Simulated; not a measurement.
# Single-point calculation of TiS$_{2}$

TiS$_{2}$ (P-3m1, 3 atoms in the cell), computed with DFT, PBEsol, PAW with the program's default frozen-core files, scalar-relativistic; levels and slopes on a fine mesh, independent-particle optical spectra, no spin polarisation.

The structure derives from an entry of the Crystallography Open Database. It belongs to a series of runs on one base structure; here: PAW files in place of LAPW.

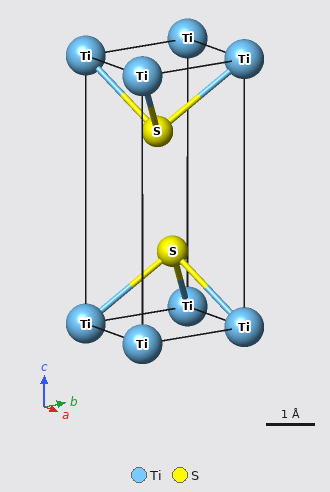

*The structure as given in the input (ball-and-stick view of the cell of the calculation, seen slightly off an axis). An atom can appear more than once, as a periodic image.*

Near neighbours in the periodic cell (some may lie outside the picture): Ti has 6 S at 2.40 Å; S has 3 Ti at 2.40 Å.

The input:
```yaml
crystal:
  lattice:
    - [3.34750296368, 0.0, 0.0]
    - [-1.67375148184, 2.89902260579, 0.0]
    - [0.0, 0.0, 5.63943719218]
  atoms:
    - { symbol: Ti, position: [0.0, 0.0, 0.0] }
    - { symbol: S, position: [0.333333333333, 0.666666666667, 0.253113567316] }
    - { symbol: S, position: [0.666666666667, 0.333333333333, 0.746886432684] }
kpoints:
  mp_grid: { grid: [10, 10, 6] }
scf:
  occupations: { method: fermi_dirac, width: 0.1 }
hamiltonian:
  xc: pbesol
  pseudopotentials: { kind: paw }
output:
  forces: true
  stress: true
  eigenvalues: true
  eigenstates:
    nscf_kmesh: { grid: [16, 16, 8] }
    de_dk: true
    e_range: [-14, 14]
  optics:
    e_range: [0, 25]
    de: 0.2
    sigma: 0.2
    bands: { spectra_wanted_up_to: 25 }
    nscf_kmesh: { grid: [16, 16, 8] }
    drude_damping: 0.1
checkpoint:
  write: ck
  write_wavefunctions: false
```

Machine: 2 threads of Intel Xeon (Granite Rapids), 32 GiB of memory available, shared host.

Launched with:
```bash
dft run input.yaml --threads 2 --pin off --max-ram 6144MiB --backend cpu --events-out ev --progress --plain --runs-dir out
```

Output:
```
Engine: dft, x86_64-unknown-linux-gnu
Pseudopotentials: kind: paw
Pseudopotential: Ti, paw, valence charge 12, recommended cutoff 420 eV (normal), Ti.paw
Pseudopotential: S, paw, valence charge 6, recommended cutoff 420 eV (normal), S.paw
Functional definition: PBEsol
  exchange = pbesol_x
  correlation = pbesol_c
Crystal: 3 atoms, lattice volume = 54.728 Å³
Basis set: ecut = 420 eV, 1099 PW (Γ), exchange–correlation on 48×48×80 points (8 copies of the dense FFT grid, shifted against one another)
Bands: 16, of which v1, the nominal top of the filled ones, is band 12 counted from 1 (11 counted from 0)
Symmetry: 12 space group operations
Space group: P-3m1 (ITA 164), of the structure as read, at distance tolerance 3.8e-5 Å
k-points: 72 of 600
Non-local potential: Ti, projectors of the file, l = 0: 3, l = 1: 2, l = 2: 3, l = 3: 1
Non-local potential: S, projectors of the file, l = 0: 2, l = 1: 2, l = 2: 2
PAW form: soft (Blöchl's): semilocal exchange-correlation on the pseudo side does not see the compensation charge
PAW frozen core: Ti, regenerated for the run's functional, and the local potential with it (the file was generated under x = pbe(κ = 0.804, μ = 0.2195149727645171), c = pbe(β = 0.06672455060314922))
PAW frozen core: S, regenerated for the run's functional, and the local potential with it (the file was generated under x = pbe(κ = 0.804, μ = 0.2195149727645171), c = pbe(β = 0.06672455060314922))
PAW one-centre angular grid: Ti, 590 points (default); XC on 64 Gauss nodes
PAW one-centre angular grid: S, 110 points (default); XC on 64 Gauss nodes
Initial density: superposition of atomic densities (neutral atoms: chi_scale 0, normalization atom), corrected by the library's trained network
Initial wavefunctions: pseudopotential atomic-orbital guess
Functional: x = pbesol(κ = 0.804, μ = 0.12345679012345678), c = pbesol(β = 0.046)
SCF iter   1: F=—  HF=-4247.761320 eV  |F-HF|=—  |Δ(HF+E_count)|=         —  Δρ=4.87e-3  dr2=1.57e-2  ethr=1.77e-3  ⟨swp⟩=5.0  Hψ=6124  notcnv=0
preconditioner: auto → Kerker (q_TF=auto, 2.378 Å⁻¹)  [metal: Δε(μ)=0.051 eV  Ē_g=7.198 eV  σ=0.100 eV  W_gap=0.13  n_scr=10 (ndim 8)  ℏωp=20.1 eV  f_vac=0.006  D(μ)=0.56/eV (n_scr^D=2)]
SCF iter   2: F=—  HF=-4247.758171 eV  |F-HF|=—  |Δ(HF+E_count)|=   3.15e-3  Δρ=2.79e-3  dr2=5.80e-3  ethr=6.52e-5  ⟨swp⟩=1.0  Hψ=1731  notcnv=0
SCF iter   3: F=—  HF=-4247.757112 eV  |F-HF|=—  |Δ(HF+E_count)|=   1.06e-3  Δρ=4.44e-4  dr2=1.53e-4  ethr=2.42e-5  ⟨swp⟩=2.1  Hψ=1629  notcnv=0
SCF iter   4: F=—  HF=-4247.757140 eV  |F-HF|=—  |Δ(HF+E_count)|=   2.82e-5  Δρ=1.65e-4  dr2=3.13e-5  ethr=6.36e-7  ⟨swp⟩=2.5  Hψ=1726  notcnv=0
SCF iter   5: F=—  HF=-4247.757122 eV  |F-HF|=—  |Δ(HF+E_count)|=   1.81e-5  Δρ=4.59e-5  dr2=3.76e-6  ethr=1.30e-7  ⟨swp⟩=2.0  Hψ=1588  notcnv=0
SCF iter   6: F=—  HF=-4247.757123 eV  |F-HF|=—  |Δ(HF+E_count)|=   1.50e-6  Δρ=1.17e-5  dr2=1.64e-7  ethr=1.57e-8  ⟨swp⟩=2.2  Hψ=1531  notcnv=0
SCF iter   7: F=—  HF=-4247.757124 eV  |F-HF|=—  |Δ(HF+E_count)|=   1.10e-6  Δρ=3.25e-6  dr2=8.94e-9  ethr=6.84e-10  ⟨swp⟩=2.0  Hψ=1584  notcnv=0
SCF iter   8: F=—  HF=-4247.757124 eV  |F-HF|=—  |Δ(HF+E_count)|=   2.18e-9  Δρ=7.61e-7  dr2=4.45e-10  ethr=3.73e-11  ⟨swp⟩=2.6  Hψ=1742  notcnv=0
SCF iter   9: F=—  HF=-4247.757124 eV  |F-HF|=—  |Δ(HF+E_count)|=  1.03e-10  Δρ=1.31e-7  dr2=1.26e-11  ethr=1.85e-12  ⟨swp⟩=2.5  Hψ=1793  notcnv=0
SCF iter  10: F=-4247.757124 eV  HF=-4247.757124 eV  |F-HF|=1.82e-12  |Δ(HF+E_count)|=  6.37e-12  Δρ=4.08e-8  dr2=1.36e-12  ethr=1.00e-12  ⟨swp⟩=5.0  Hψ=4630  notcnv=0
SCF 1 converged in 10 iterations: F = -4247.757124 eV  dr2 = 1.36e-12
  greatest PAW one-centre occupation: 0.999 electrons in one spin orbital (limit 2), on the Ti atom at site 0 (counted from 0), in its partial waves of l = 0
```

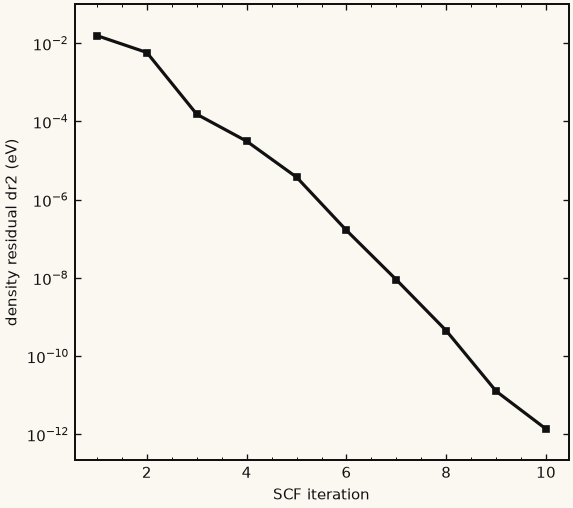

*Convergence of the self-consistent field: density residual dr2 against the SCF iteration.*

The residual falls at every step.

```
NSCF: frozen V_eff on 213 k-points
Optics k sum: 0 of 213 k-points
Optics k sum: 11 of 213 k-points
Optics k sum: 22 of 213 k-points
Optics k sum: 32 of 213 k-points
Optics k sum: 43 of 213 k-points
Optics k sum: 54 of 213 k-points
Optics k sum: 64 of 213 k-points
Optics k sum: 75 of 213 k-points
Optics k sum: 86 of 213 k-points
Optics k sum: 96 of 213 k-points
Optics k sum: 107 of 213 k-points
Optics k sum: 118 of 213 k-points
Optics k sum: 128 of 213 k-points
Optics k sum: 139 of 213 k-points
Optics k sum: 150 of 213 k-points
Optics k sum: 160 of 213 k-points
Optics k sum: 171 of 213 k-points
Optics k sum: 182 of 213 k-points
Optics k sum: 192 of 213 k-points
Optics k sum: 203 of 213 k-points
Optics k sum: 213 of 213 k-points
Optics k sum: 0 of 213 k-points
Optics k sum: 11 of 213 k-points
Optics k sum: 22 of 213 k-points
Optics k sum: 32 of 213 k-points
Optics k sum: 43 of 213 k-points
Optics k sum: 54 of 213 k-points
Optics k sum: 64 of 213 k-points
Optics k sum: 75 of 213 k-points
Optics k sum: 86 of 213 k-points
Optics k sum: 96 of 213 k-points
Optics k sum: 107 of 213 k-points
Optics k sum: 118 of 213 k-points
Optics k sum: 128 of 213 k-points
Optics k sum: 139 of 213 k-points
Optics k sum: 150 of 213 k-points
Optics k sum: 160 of 213 k-points
Optics k sum: 171 of 213 k-points
Optics k sum: 182 of 213 k-points
Optics k sum: 192 of 213 k-points
Optics k sum: 203 of 213 k-points
Optics k sum: 213 of 213 k-points
Optics k sum: 0 of 213 k-points
Optics k sum: 11 of 213 k-points
Optics k sum: 22 of 213 k-points
Optics k sum: 32 of 213 k-points
Optics k sum: 43 of 213 k-points
Optics k sum: 54 of 213 k-points
Optics k sum: 64 of 213 k-points
Optics k sum: 75 of 213 k-points
Optics k sum: 86 of 213 k-points
Optics k sum: 96 of 213 k-points
Optics k sum: 107 of 213 k-points
Optics k sum: 118 of 213 k-points
Optics k sum: 128 of 213 k-points
Optics k sum: 139 of 213 k-points
Optics k sum: 150 of 213 k-points
Optics k sum: 160 of 213 k-points
Optics k sum: 171 of 213 k-points
Optics k sum: 182 of 213 k-points
Optics k sum: 192 of 213 k-points
Optics k sum: 203 of 213 k-points
Optics k sum: 213 of 213 k-points
Optics k sum: 0 of 213 k-points
Optics k sum: 11 of 213 k-points
Optics k sum: 22 of 213 k-points
Optics k sum: 32 of 213 k-points
Optics k sum: 43 of 213 k-points
Optics k sum: 54 of 213 k-points
Optics k sum: 64 of 213 k-points
Optics k sum: 75 of 213 k-points
Optics k sum: 86 of 213 k-points
Optics k sum: 96 of 213 k-points
Optics k sum: 107 of 213 k-points
Optics k sum: 118 of 213 k-points
Optics k sum: 128 of 213 k-points
Optics k sum: 139 of 213 k-points
Optics k sum: 150 of 213 k-points
Optics k sum: 160 of 213 k-points
Optics k sum: 171 of 213 k-points
Optics k sum: 182 of 213 k-points
Optics k sum: 192 of 213 k-points
Optics k sum: 203 of 213 k-points
Optics k sum: 213 of 213 k-points
NSCF: frozen V_eff on 213 k-points
output.optics: what the bands over the 55 summed would add to eps1, eps2 and the energy-loss function is held between a lower and an upper bound (6 Lanczos steps). eps1, eps2 and their loss function (loss_summed_bands) are given on every row as the summed bands alone make them. Along an axis, on a row where the two bounds hold the loss function to about 1 % of the greater of itself and 0.5 % of |1/eps|, its cell (loss_completed) is given, with the completed eps1 and eps2 that it is formed of (a cell that is left empty reads nan in the table and null in the record). The two bounds hold it so along every axis on all 125 rows up to 25.000 eV. The run works to bound the rows up to 25.000 eV and no higher ones: a peak of the loss function over that energy may be left empty with no warning. To have the run work for it, set output.optics.bands.spectra_wanted_up_to to a higher energy. perfect_screening_sum, loss_f_sum_n_eff and, beside carriers, perfect_screening_limit are those of loss_summed_bands: over the bounded function the two sums would run over rows that are not all bounded, and lack what the bands left out lay past the top of the energy grid. Bounded is said of the bands left out alone, which are those that the basis at basis.ecutwfc holds: it says nothing of that cutoff, of the k-point mesh, of what the sum inside its cells errs by (eps2_relative_error), of the factors of all_electron_strengths, nor of how far the SCF is converged. The bands left out are taken at the k-points, and what their mean over the points' cells stands off that by is in neither bound: the run's estimate of it, which the test of a row counts in, is 0.04 % of |eps| at the most among the values given; where the mean stood off by over 0.5 % the points' spread read 0.1 to 3 times that
SCF converged after 10 iterations
Free energy (F): -4247.757124 eV
Harris-Foulkes:  -4247.757124 eV  (|F-HF|=1.82e-12)
Internal energy: -4247.737690 eV  (E = F + TS)
E sigma→0 (E₀):  -4247.747407 eV
Entropy (-TS):   -0.019435 eV (-6.478 meV/atom)
Fermi energy:    8.309626 eV
--- Per-component energies (eV) ---
  E_band       = -200.323634
  E_kinetic    = 486.181792
  E_local      = -1529.796719  (includes V_loc(G=0)·N_el)
  E_nonlocal   = 64.539910
  E_hartree    = 627.547070
  E_xc         = -290.110139
  E_vxc        = -297.785843  (∫ρ·V_xc dr)
  E_paw        = -2189.665796  (= ΣΔE_a)
  E_vpaw       = -178.557023  (= ΣTr[D̂ρ^β])
  E_aug_tail   = 0.000125  (compensation charges beyond the density's cutoff)
  E_ewald      = -1416.697216
  E_core_change = 0.263283  (= ΣΔE_core)
  E_smearing   = -0.019435  (= −TS)
  E_closure    = -0.000000  (closes the sum)
  Σ components = -4247.757124   (vs F -4247.757124, Δ=0.00e0)
--- Forces (eV/Å), atoms counted from 1 ---
  atom   1  Ti     0.00000000    -0.00000000     0.00000000
  atom   2  S      0.00000000    -0.00000000    -0.00086974
  atom   3  S      0.00000000     0.00000000     0.00086974
  max |Σ_I F_I| component: 1.85e-17 eV/Å
--- Stress (GPa, compression-positive) ---
       -0.006202      -0.000000       0.000000
        0.000000      -0.006202       0.000000
        0.000000       0.000000      -0.045461
  P = ⅓ Tr σ = -0.0193 GPa (-0.193 kbar)
--- Band table (eV; the first three rows and the last of 72) ---
  k-point 0: bands = ["-48.8493", "-25.2045", "-25.1480", "-25.1480", "-5.6284", "-3.8111", "2.7029", "5.6114", "5.6114", "8.3673", "8.5744", "8.5744", "8.9144", "8.9144", "9.2200", "11.9793"]
  k-point 1: bands = ["-48.8493", "-25.2045", "-25.1480", "-25.1480", "-5.5519", "-3.9562", "2.9933", "5.6235", "5.6235", "7.6476", "8.5213", "8.5213", "8.9097", "8.9097", "9.5802", "12.0670"]
  k-point 2: bands = ["-48.8493", "-25.2046", "-25.1480", "-25.1480", "-5.3493", "-4.2869", "3.7431", "5.6482", "5.6482", "6.4787", "8.4207", "8.4207", "8.8986", "8.8986", "9.8704", "12.2435"]
  k-point 71: bands = ["-48.8314", "-25.2752", "-25.2436", "-25.1674", "-3.6030", "-3.5244", "3.6585", "3.7114", "4.6569", "5.1751", "6.1146", "6.1438", "9.5833", "9.8016", "10.1067", "11.9513"]
--- Fermi surface from the table of eigenstates, both spin states counted (twice the sheets' area in a run without spin) ---
  How far the three rows differ hints at the mesh's error and does not bound it.
  reading                E - E_F (eV)   area (Å⁻²)  resistivity times mean free path along x, y, z (Ω·m²), under one mean free path over the surface
  by tetrahedra                0.0271        3.828  6.7089e-15  6.7089e-15  1.2897e-14
  by the states' slopes        0.0344        5.043  4.9202e-15  4.9202e-15  1.1309e-14
  on every second point        0.0147        1.077  2.3290e-14  2.3290e-14  5.0536e-14
```

Summary:

```csv
quantity,value
outcome,converged
space group (tolerance 0.01 Å),P-3m1 (164)
electrons treated,24
free energy,−4247.7571 eV
Fermi energy,8.310 eV
pressure,−0.02 GPa
largest force (length of the vector),0.001 eV/Å
wall time,13 min (CPU time 15 min)
peak memory,1.8 GiB
```

Notes:

Warnings of the run: the optical spectrum is taken on partly filled bands.
